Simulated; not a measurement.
# RuP₂ seen along its three axes

RuP₂ in the orthorhombic space group Pnnm, a = 5.077 Å, b = 5.839 Å and c = 2.850 Å. The picture shows the structure after relaxing cell and atoms with LDA.

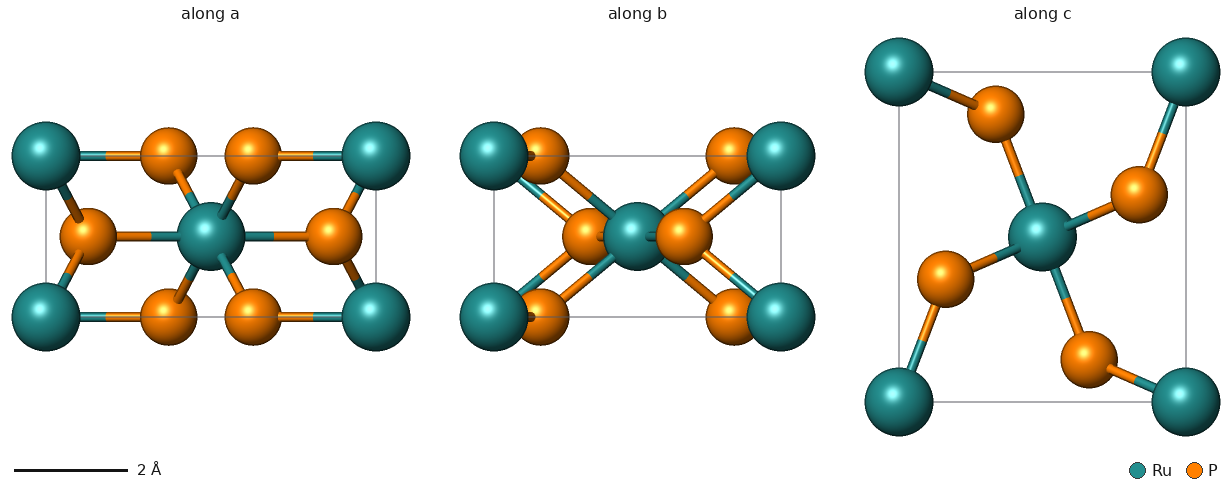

All three outlines are rectangles: b and c (5.84 by 2.85 Å) down a, a and c (5.08 by 2.85 Å) down b and a and b (5.08 by 5.84 Å) down c.

Atoms that lie behind one another merge in such a view: the 15 balls drawn show at 11 places down a, 11 places down b and 9 places down c.

Measured cost: 23 s on 4 threads of Arm Neoverse V1, shared host (cell relaxation, LDA, P2Ru, 6 atoms, k-mesh 6×6×10, cutoff 420 eV).
